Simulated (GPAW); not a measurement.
# The Se K edge of ZnSe

Stilleite (ZnSe) in the cubic space group F4̄3m, with a = 5.668 Å. The absorbing Se atom has four Zn at 2.45 Å as nearest neighbours. GPAW gave the spectrum, with PBE and dipole transitions into the empty bands. One of the 8 atoms of the repeated cell carries a full core hole. Each line is drawn as a Gaussian of 2.33 eV full width that widens to 3.5 eV at 25 eV.

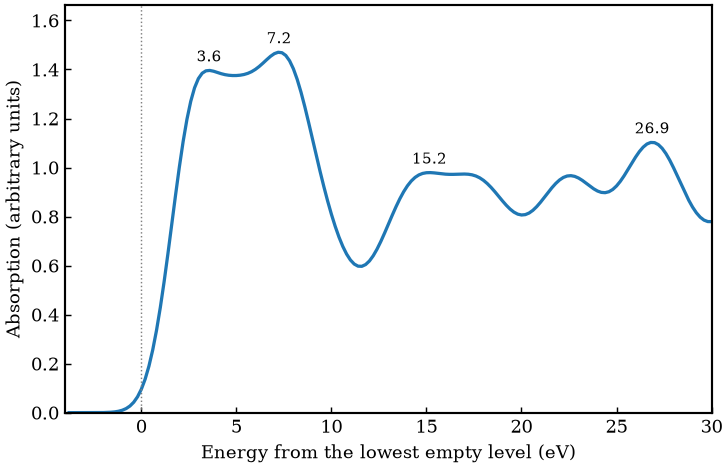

## Read from the plot

1. Which states does this edge probe?
2. At what energy does the curve first reach half of its greatest height?
3. At what energy does the absorption peak in the range shown?

## Answers

1. A K edge shows transitions from the 1s level into empty p states on the absorbing atom.
2. At about 1.5 eV.
3. 7.2 eV above the lowest empty level.

The holes repeat every 5.7 Å, close enough that they may still act on each other.

Values given without a source come from calculations.

Run times and hardware (GPAW, PBE, ZnSe, cutoff 430 eV), all on 4 MPI ranks of Arm Neoverse V1, shared host:

| run | atoms | k-mesh | spectrum's k-mesh | empty bands | core hole | wall time |
| --- | --- | --- | --- | --- | --- | --- |
| SCF | 2 | 8×8×8 | – | – | – | 5.2 s |
| core-level spectrum | 8 | 3×3×3 | 4×4×4 | 111 | FCH | 55 s |
